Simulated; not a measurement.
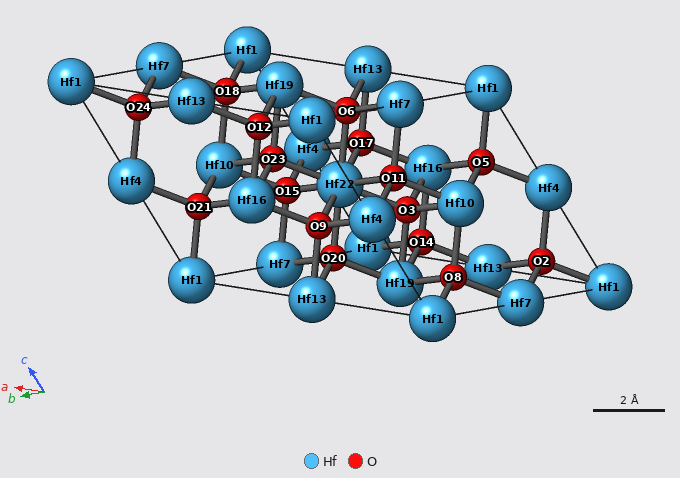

**Figure 1.** The starting structure (ball-and-stick view of the cell of the calculation, seen at an oblique angle; atoms are numbered from 1 in the order of the input). An atom can appear more than once, as a periodic image.

# Run report: HfO2, molecular dynamics (part 1 of 2)

HfO2 (24 atoms in the cell), computed with DFT, PBE, plane waves, PAW, no spin polarisation.

The structure derives from an entry of the Crystallography Open Database. The geometry comes from this level: r2SCAN. It belongs to a series of runs on one base structure; here: NVT, Nosé–Hoover thermostat at 200 K. Figures and captions count atoms from 1; the log counts them from 0 in places.

### The program's output
```
Warning: md: disabling space-group detection — thermal motion breaks the input geometry's symmetry, so no spatial operation reduces the k-mesh or symmetrises the density; time reversal is kept, so that k and −k are solved as one point where they differ and the mesh holds both, and exact exchange and, on two spinor components, a DFT+U term hold to it where the run has them: on two components no moment then forms, and a state that bears one, which a typed moment (crystal.atoms[].spin; refused beside efield: under a hybrid functional) reaches, can lie lower, under hf by electronvolts; crystal.symmetry.detect: false (a key that needs symmetry detection or time reversal refuses this as the deck is read) with time_reversal: false beside it drops time reversal too
Engine: dft, aarch64-unknown-linux-gnu
Pseudopotentials: kind: paw
Pseudopotential: Hf, paw, valence charge 26, recommended cutoff 420 eV (normal), Hf.paw
Pseudopotential: O, paw, valence charge 6, recommended cutoff 420 eV (normal), O.paw
Functional definition: PBE
  parameter kappa = 0.804
  parameter beta = 0.06672455060314922
  exchange = pbe_x(kappa = kappa, mu = beta*pi^2/3)
  correlation = pbe_c(beta = beta)
Crystal: 24 atoms, lattice volume = 258.857 Å³
Basis set: ecut = 420 eV, 5029 PW (Γ), exchange–correlation on 96×96×96 points (8 copies of the dense FFT grid, shifted against one another)
Bands: 183, of which v1, the nominal top of the filled ones, is band 152 counted from 1 (151 counted from 0)
Symmetry: 1 space group operations
k-points: 8
Non-local potential: Hf, projectors of the file, l = 0: 3, l = 1: 2, l = 2: 2, l = 3: 3
Non-local potential: O, projectors of the file, l = 0: 2, l = 1: 2, l = 2: 1
PAW form: soft (Blöchl's): semilocal exchange-correlation on the pseudo side does not see the compensation charge
PAW one-centre angular grid: Hf, 590 points (default); XC on 64 Gauss nodes
PAW one-centre angular grid: O, 110 points (default); XC on 64 Gauss nodes
Initial density: superposition of atomic densities (neutral atoms: chi_scale 0, normalization atom), corrected by the library's trained network
Initial wavefunctions: pseudopotential atomic-orbital guess
Functional: x = pbe(κ = 0.804, μ = 0.2195149727645171), c = pbe(β = 0.06672455060314922)
SCF iter   1: F=—  HF=-134891.160577 eV  |F-HF|=—  |Δ(HF+E_count)|=         —  Δρ=2.42e-3  dr2=1.05e-2  ethr=1.77e-3  ⟨swp⟩=6.0  Hψ=4419  notcnv=0  defer=54
preconditioner: auto → Resta (q_TF=auto, 2.802 Å⁻¹)  ε∞=5.6  [insulator: Δε(μ)=3.820 eV  Ē_g=18.196 eV  σ=0.020 eV  W_gap=1.00  n_scr=112 (ndim 8)  ℏωp=39.2 eV  f_vac=0.062  D(μ)=0.00/eV (n_scr^D=0)  ε∞_Penn≈5.6]
SCF iter   2: F=—  HF=-134891.163299 eV  |F-HF|=—  |Δ(HF+E_count)|=   2.72e-3  Δρ=1.09e-3  dr2=1.43e-3  ethr=3.47e-6  ⟨swp⟩=2.0  Hψ=2715  notcnv=0  defer=113
SCF iter   3: F=—  HF=-134891.165462 eV  |F-HF|=—  |Δ(HF+E_count)|=   2.16e-3  Δρ=6.07e-4  dr2=6.35e-4  ethr=4.70e-7  ⟨swp⟩=2.6  Hψ=2263  notcnv=0  defer=113
SCF iter   4: F=—  HF=-134891.166646 eV  |F-HF|=—  |Δ(HF+E_count)|=   1.18e-3  Δρ=1.34e-4  dr2=5.87e-5  ethr=2.09e-7  ⟨swp⟩=2.0  Hψ=2440  notcnv=0  defer=113
SCF iter   5: F=—  HF=-134891.166002 eV  |F-HF|=—  |Δ(HF+E_count)|=   6.43e-4  Δρ=8.18e-5  dr2=1.54e-5  ethr=1.93e-8  ⟨swp⟩=2.0  Hψ=2471  notcnv=0  defer=113
SCF iter   6: F=—  HF=-134891.165736 eV  |F-HF|=—  |Δ(HF+E_count)|=   2.67e-4  Δρ=2.78e-5  dr2=2.24e-6  ethr=5.07e-9  ⟨swp⟩=2.0  Hψ=2197  notcnv=0  defer=113
SCF iter   7: F=—  HF=-134891.165739 eV  |F-HF|=—  |Δ(HF+E_count)|=   3.68e-6  Δρ=5.18e-6  dr2=4.92e-8  ethr=7.37e-10  ⟨swp⟩=2.0  Hψ=2248  notcnv=0  defer=113
SCF iter   8: F=-134891.165739 eV  HF=-134891.165739 eV  |F-HF|=1.25e-8  |Δ(HF+E_count)|=   1.17e-7  Δρ=3.12e-6  dr2=1.88e-8  ethr=7.89e-12  ⟨swp⟩=4.9  Hψ=5600  notcnv=0
SCF 1 converged in 8 iterations: F = -134891.165739 eV  dr2 = 1.88e-8
  greatest PAW one-centre occupation: 0.999 electrons in one spin orbital (limit 2), on the Hf atom at site 0 (counted from 0), in its partial waves of l = 3
md step     0: t =     0.00 fs  T =   200.0 K  F+E_penalty+E_count = -134891.16573938 eV  E_kin = 0.594596 eV  conserved = -134890.57114339 eV  (8 SCF iters)
Initial density: handed on by an earlier stage of this run
Initial wavefunctions: those handed on with the density
iter 1 solved again at ethr=2.24e-6 eV; its pass at ethr=3.10e-3 eV (dr2=6.82e-3 eV) is discarded
SCF iter   1: F=—  HF=-134891.140026 eV  |F-HF|=—  |Δ(HF+E_count)|=         —  Δρ=2.11e-3  dr2=6.86e-3  ethr=2.24e-6  ⟨swp⟩=8.1  Hψ=6850  notcnv=0  defer=14
preconditioner: auto → Resta (q_TF=auto, 2.802 Å⁻¹)  ε∞=5.6  [insulator: Δε(μ)=3.753 eV  Ē_g=18.199 eV  σ=0.020 eV  W_gap=1.00  n_scr=112 (ndim 8)  ℏωp=39.2 eV  f_vac=0.062  D(μ)=0.00/eV (n_scr^D=0)  ε∞_Penn≈5.6]
SCF iter   2: F=—  HF=-134891.139353 eV  |F-HF|=—  |Δ(HF+E_count)|=   6.73e-4  Δρ=1.19e-3  dr2=2.31e-3  ethr=2.24e-6  ⟨swp⟩=2.5  Hψ=1622  notcnv=0  defer=18
SCF iter   3: F=—  HF=-134891.139135 eV  |F-HF|=—  |Δ(HF+E_count)|=   2.19e-4  Δρ=2.99e-4  dr2=1.97e-4  ethr=7.61e-7  ⟨swp⟩=2.5  Hψ=2528  notcnv=0  defer=20
SCF iter   4: F=—  HF=-134891.139086 eV  |F-HF|=—  |Δ(HF+E_count)|=   4.87e-5  Δρ=8.52e-5  dr2=1.75e-5  ethr=6.48e-8  ⟨swp⟩=2.0  Hψ=2575  notcnv=0  defer=20
SCF iter   5: F=—  HF=-134891.138163 eV  |F-HF|=—  |Δ(HF+E_count)|=   9.23e-4  Δρ=3.53e-5  dr2=2.63e-6  ethr=5.74e-9  ⟨swp⟩=2.0  Hψ=2511  notcnv=0  defer=20
SCF iter   6: F=—  HF=-134891.138163 eV  |F-HF|=—  |Δ(HF+E_count)|=   1.51e-7  Δρ=1.60e-5  dr2=5.95e-7  ethr=8.64e-10  ⟨swp⟩=2.0  Hψ=2535  notcnv=0  defer=20
SCF iter   7: F=—  HF=-134891.138163 eV  |F-HF|=—  |Δ(HF+E_count)|=   2.23e-7  Δρ=5.03e-6  dr2=7.12e-8  ethr=1.96e-10  ⟨swp⟩=2.0  Hψ=2575  notcnv=0  defer=20
SCF iter   8: F=-134891.138164 eV  HF=-134891.138164 eV  |F-HF|=1.30e-8  |Δ(HF+E_count)|=   6.07e-8  Δρ=3.14e-6  dr2=2.19e-8  ethr=7.89e-12  ⟨swp⟩=4.6  Hψ=5680  notcnv=0
SCF 2 converged in 8 iterations: F = -134891.138164 eV  dr2 = 2.19e-8
  greatest PAW one-centre occupation: 0.999 electrons in one spin orbital (limit 2), on the Hf atom at site 15 (counted from 0), in its partial waves of l = 3
md step     1: t =     3.00 fs  T =   191.0 K  F+E_penalty+E_count = -134891.13816354 eV  E_kin = 0.567729 eV  conserved = -134890.57044080 eV  (8 SCF iters)
[... from here on the SCF iterations and repeated set-up lines of each step are left out, up to the last step ...]
SCF 3 converged in 8 iterations: F = -134891.066034 eV  dr2 = 2.01e-8
md step     2: t =     6.00 fs  T =   167.3 K  F+E_penalty+E_count = -134891.06603355 eV  E_kin = 0.497379 eV  conserved = -134890.56871571 eV  (8 SCF iters)
SCF 4 converged in 8 iterations: F = -134890.976127 eV  dr2 = 1.77e-8
md step     3: t =     9.00 fs  T =   137.8 K  F+E_penalty+E_count = -134890.97612657 eV  E_kin = 0.409685 eV  conserved = -134890.56668386 eV  (8 SCF iters)
SCF 5 converged in 8 iterations: F = -134890.900066 eV  dr2 = 1.21e-8
md step     4: t =    12.00 fs  T =   112.8 K  F+E_penalty+E_count = -134890.90006601 eV  E_kin = 0.335496 eV  conserved = -134890.56516672 eV  (8 SCF iters)
SCF 6 converged in 4 iterations: F = -134890.861583 eV  dr2 = 1.35e-8
md step     5: t =    15.00 fs  T =   100.2 K  F+E_penalty+E_count = -134890.86158253 eV  E_kin = 0.298007 eV  conserved = -134890.56471946 eV  (4 SCF iters)
SCF 7 converged in 4 iterations: F = -134890.867935 eV  dr2 = 7.83e-9
md step     6: t =    18.00 fs  T =   102.4 K  F+E_penalty+E_count = -134890.86793514 eV  E_kin = 0.304486 eV  conserved = -134890.56538614 eV  (4 SCF iters)
SCF 8 converged in 4 iterations: F = -134890.909168 eV  dr2 = 1.24e-8
md step     7: t =    21.00 fs  T =   116.2 K  F+E_penalty+E_count = -134890.90916795 eV  E_kin = 0.345529 eV  conserved = -134890.56672291 eV  (4 SCF iters)
SCF 9 converged in 4 iterations: F = -134890.964873 eV  dr2 = 9.14e-9
md step     8: t =    24.00 fs  T =   135.1 K  F+E_penalty+E_count = -134890.96487266 eV  E_kin = 0.401502 eV  conserved = -134890.56805972 eV  (4 SCF iters)
SCF 10 converged in 4 iterations: F = -134891.014538 eV  dr2 = 5.50e-9
md step     9: t =    27.00 fs  T =   152.2 K  F+E_penalty+E_count = -134891.01453796 eV  E_kin = 0.452497 eV  conserved = -134890.56882713 eV  (4 SCF iters)
SCF 11 converged in 9 iterations: F = -134891.046444 eV  dr2 = 2.32e-9
md step    10: t =    30.00 fs  T =   163.8 K  F+E_penalty+E_count = -134891.04644373 eV  E_kin = 0.486972 eV  conserved = -134890.56878413 eV  (9 SCF iters)
SCF 12 converged in 4 iterations: F = -134891.061488 eV  dr2 = 1.81e-8
md step    11: t =    33.00 fs  T =   170.1 K  F+E_penalty+E_count = -134891.06148762 eV  E_kin = 0.505577 eV  conserved = -134890.56807783 eV  (4 SCF iters)
SCF 13 converged in 4 iterations: F = -134891.070952 eV  dr2 = 9.53e-9
md step    12: t =    36.00 fs  T =   174.6 K  F+E_penalty+E_count = -134891.07095181 eV  E_kin = 0.519079 eV  conserved = -134890.56714976 eV  (4 SCF iters)
SCF 14 converged in 4 iterations: F = -134891.089599 eV  dr2 = 1.64e-8
md step    13: t =    39.00 fs  T =   182.2 K  F+E_penalty+E_count = -134891.08959939 eV  E_kin = 0.541694 eV  conserved = -134890.56654846 eV  (4 SCF iters)
SCF 15 converged in 4 iterations: F = -134891.127145 eV  dr2 = 1.16e-8
md step    14: t =    42.00 fs  T =   196.0 K  F+E_penalty+E_count = -134891.12714504 eV  E_kin = 0.582789 eV  conserved = -134890.56668549 eV  (4 SCF iters)
SCF 16 converged in 5 iterations: F = -134891.181975 eV  dr2 = 5.94e-9
md step    15: t =    45.00 fs  T =   215.5 K  F+E_penalty+E_count = -134891.18197460 eV  E_kin = 0.640755 eV  conserved = -134890.56761285 eV  (5 SCF iters)
SCF 17 converged in 5 iterations: F = -134891.240490 eV  dr2 = 3.51e-9
md step    16: t =    48.00 fs  T =   236.2 K  F+E_penalty+E_count = -134891.24049001 eV  E_kin = 0.702335 eV  conserved = -134890.56895474 eV  (5 SCF iters)
SCF 18 converged in 4 iterations: F = -134891.282986 eV  dr2 = 1.11e-8
md step    17: t =    51.00 fs  T =   251.7 K  F+E_penalty+E_count = -134891.28298590 eV  E_kin = 0.748272 eV  conserved = -134890.57008338 eV  (4 SCF iters)
SCF 19 converged in 4 iterations: F = -134891.293256 eV  dr2 = 1.02e-8
md step    18: t =    54.00 fs  T =   256.5 K  F+E_penalty+E_count = -134891.29325604 eV  E_kin = 0.762614 eV  conserved = -134890.57047685 eV  (4 SCF iters)
SCF 20 converged in 4 iterations: F = -134891.266495 eV  dr2 = 1.62e-8
md step    19: t =    57.00 fs  T =   249.0 K  F+E_penalty+E_count = -134891.26649530 eV  E_kin = 0.740405 eV  conserved = -134890.57003971 eV  (4 SCF iters)
SCF 21 converged in 9 iterations: F = -134891.210606 eV  dr2 = 4.56e-9
md step    20: t =    60.00 fs  T =   231.8 K  F+E_penalty+E_count = -134891.21060613 eV  E_kin = 0.689034 eV  conserved = -134890.56916962 eV  (9 SCF iters)
SCF 22 converged in 5 iterations: F = -134891.139949 eV  dr2 = 7.68e-9
md step    21: t =    63.00 fs  T =   209.3 K  F+E_penalty+E_count = -134891.13994853 eV  E_kin = 0.622259 eV  conserved = -134890.56848602 eV  (5 SCF iters)
SCF 23 converged in 4 iterations: F = -134891.065914 eV  dr2 = 1.74e-8
md step    22: t =    66.00 fs  T =   185.4 K  F+E_penalty+E_count = -134891.06591351 eV  E_kin = 0.551208 eV  conserved = -134890.56834941 eV  (4 SCF iters)
SCF 24 converged in 4 iterations: F = -134890.991524 eV  dr2 = 2.06e-8
md step    23: t =    69.00 fs  T =   161.2 K  F+E_penalty+E_count = -134890.99152427 eV  E_kin = 0.479200 eV  conserved = -134890.56856728 eV  (4 SCF iters)
SCF 25 converged in 5 iterations: F = -134890.914305 eV  dr2 = 5.12e-9
md step    24: t =    72.00 fs  T =   136.0 K  F+E_penalty+E_count = -134890.91430490 eV  E_kin = 0.404377 eV  conserved = -134890.56858211 eV  (5 SCF iters)
SCF 26 converged in 5 iterations: F = -134890.834661 eV  dr2 = 8.00e-9
md step    25: t =    75.00 fs  T =   110.2 K  F+E_penalty+E_count = -134890.83466108 eV  E_kin = 0.327585 eV  conserved = -134890.56796634 eV  (5 SCF iters)
SCF 27 converged in 5 iterations: F = -134890.762369 eV  dr2 = 4.40e-9
md step    26: t =    78.00 fs  T =    87.0 K  F+E_penalty+E_count = -134890.76236904 eV  E_kin = 0.258514 eV  conserved = -134890.56679655 eV  (5 SCF iters)
SCF 28 converged in 4 iterations: F = -134890.715468 eV  dr2 = 1.88e-8
md step    27: t =    81.00 fs  T =    72.2 K  F+E_penalty+E_count = -134890.71546819 eV  E_kin = 0.214708 eV  conserved = -134890.56562478 eV  (4 SCF iters)
SCF 29 converged in 4 iterations: F = -134890.711893 eV  dr2 = 1.54e-8
md step    28: t =    84.00 fs  T =    71.9 K  F+E_penalty+E_count = -134890.71189288 eV  E_kin = 0.213659 eV  conserved = -134890.56511548 eV  (4 SCF iters)
SCF 30 converged in 5 iterations: F = -134890.759272 eV  dr2 = 6.30e-9
md step    29: t =    87.00 fs  T =    88.5 K  F+E_penalty+E_count = -134890.75927155 eV  E_kin = 0.263076 eV  conserved = -134890.56563517 eV  (5 SCF iters)
iter 1 solved again at ethr=1.57e-6 eV; its pass at ethr=3.10e-3 eV (dr2=4.76e-3 eV) is discarded
SCF iter   1: F=—  HF=-134890.850256 eV  |F-HF|=—  |Δ(HF+E_count)|=         —  Δρ=1.61e-3  dr2=4.74e-3  ethr=1.57e-6  ⟨swp⟩=5.2  Hψ=6933  notcnv=0  defer=1
preconditioner: auto → Resta (q_TF=auto, 2.802 Å⁻¹)  ε∞=5.6  [insulator: Δε(μ)=4.030 eV  Ē_g=18.286 eV  σ=0.020 eV  W_gap=1.00  n_scr=112 (ndim 8)  ℏωp=39.2 eV  f_vac=0.058  D(μ)=0.00/eV (n_scr^D=0)  ε∞_Penn≈5.6]
SCF iter   2: F=—  HF=-134890.849717 eV  |F-HF|=—  |Δ(HF+E_count)|=   5.39e-4  Δρ=9.08e-4  dr2=1.51e-3  ethr=1.56e-6  ⟨swp⟩=1.0  Hψ=1464  notcnv=0
SCF iter   3: F=—  HF=-134890.849583 eV  |F-HF|=—  |Δ(HF+E_count)|=   1.34e-4  Δρ=3.43e-4  dr2=2.65e-4  ethr=4.97e-7  ⟨swp⟩=2.2  Hψ=2379  notcnv=0
SCF iter   4: F=—  HF=-134890.849480 eV  |F-HF|=—  |Δ(HF+E_count)|=   1.03e-4  Δρ=7.67e-5  dr2=1.55e-5  ethr=8.73e-8  ⟨swp⟩=2.0  Hψ=2676  notcnv=0
SCF iter   5: F=—  HF=-134890.849133 eV  |F-HF|=—  |Δ(HF+E_count)|=   3.47e-4  Δρ=3.63e-5  dr2=2.97e-6  ethr=5.08e-9  ⟨swp⟩=2.0  Hψ=2511  notcnv=0
SCF iter   6: F=—  HF=-134890.849132 eV  |F-HF|=—  |Δ(HF+E_count)|=   8.89e-7  Δρ=1.27e-5  dr2=4.03e-7  ethr=9.77e-10  ⟨swp⟩=2.6  Hψ=2644  notcnv=0
SCF iter   7: F=—  HF=-134890.849132 eV  |F-HF|=—  |Δ(HF+E_count)|=   1.43e-7  Δρ=5.50e-6  dr2=7.63e-8  ethr=1.33e-10  ⟨swp⟩=2.0  Hψ=2638  notcnv=0
SCF iter   8: F=—  HF=-134890.849132 eV  |F-HF|=—  |Δ(HF+E_count)|=   3.10e-8  Δρ=3.21e-6  dr2=2.59e-8  ethr=7.89e-12  ⟨swp⟩=5.0  Hψ=5972  notcnv=0
SCF iter   9: F=-134890.849132 eV  HF=-134890.849132 eV  |F-HF|=1.46e-9  |Δ(HF+E_count)|=   5.21e-9  Δρ=7.73e-7  dr2=1.82e-9  ethr=7.89e-12  ⟨swp⟩=5.0  Hψ=5227  notcnv=0
SCF 31 converged in 9 iterations: F = -134890.849132 eV  dr2 = 1.82e-9
md step    30: t =    90.00 fs  T =   119.5 K  F+E_penalty+E_count = -134890.84913232 eV  E_kin = 0.355205 eV  conserved = -134890.56703954 eV  (9 SCF iters)
```

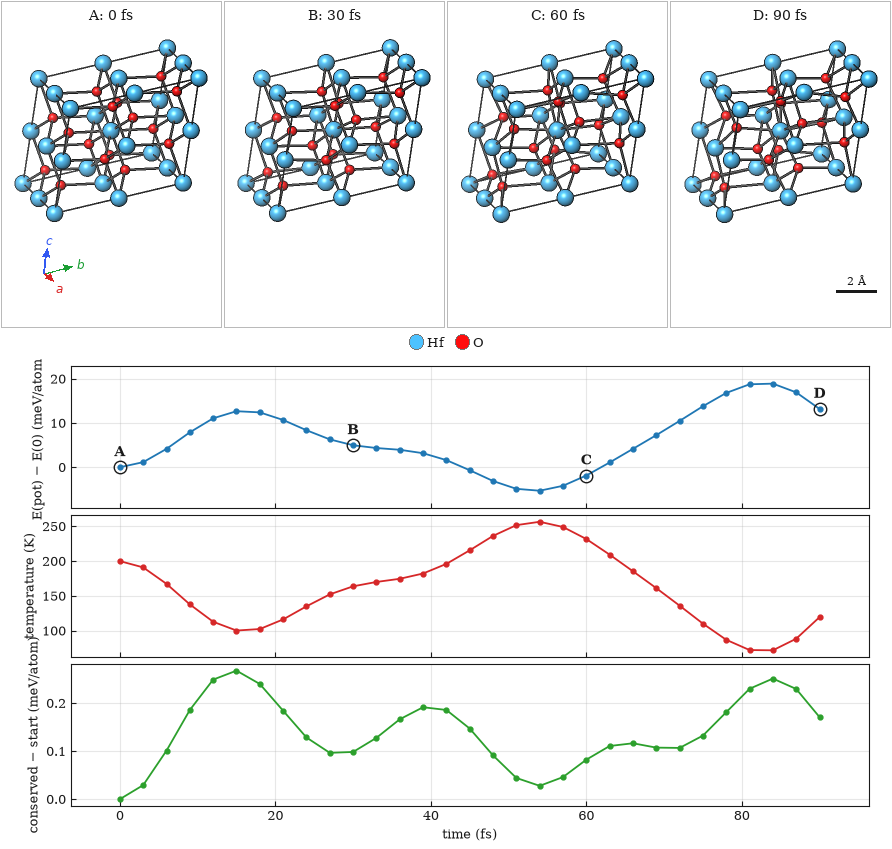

**Figure 2.** Frames of the molecular dynamics (ball-and-stick, reduced simulation cell, seen slightly off an axis) above the curves, on which the letters mark them. The trajectory kept here has 31 frames over 90 fs. The temperature starts at 200 K, ranges from 72 to 257 K and averages 168 K over the second half. The potential energy ends 13.2 meV/atom above its first value. The conserved quantity stays within 0.27 meV/atom. With the common drift removed, the root-mean-square displacement is 0.25 Å.

```
SCF converged after 9 iterations
Free energy (F): -134890.849132 eV
Harris-Foulkes:  -134890.849132 eV  (|F-HF|=1.46e-9)
Internal energy: -134890.849132 eV  (E = F + TS)
E sigma→0 (E₀):  -134890.849132 eV
Fermi energy:    17.556053 eV
--- Per-component energies (eV) ---
  E_band       = 483.142518
  E_kinetic    = 6207.294950
  E_local      = -46113.681085  (includes V_loc(G=0)·N_el)
  E_nonlocal   = -9171.447599
  E_hartree    = 21195.803219
  E_xc         = -3590.843327
  E_vxc        = -3650.086296  (∫ρ·V_xc dr)
  E_paw        = -57952.868706  (= ΣΔE_a)
  E_vpaw       = 10819.412849  (= ΣTr[D̂ρ^β])
  E_aug_tail   = 0.039985  (compensation charges beyond the density's cutoff)
  E_ewald      = -45465.146571
  E_smearing   = -0.000000  (= −TS)
  E_closure    = -0.000000  (closes the sum)
  Σ components = -134890.849132   (vs F -134890.849132, Δ=0.00e0)
```

Cost: the PBE dynamics run behind this (24 atoms in its input) took 3.2 min (wall time) on 4 threads of Arm Neoverse V1, with a peak memory of 1.5 GiB. Launch command: `dft run input.yaml --threads 4 --pin off --max-ram 3686MiB --backend cpu --events-out ev --progress --plain --runs-dir out`. The host was shared with other jobs. The program was a development build.
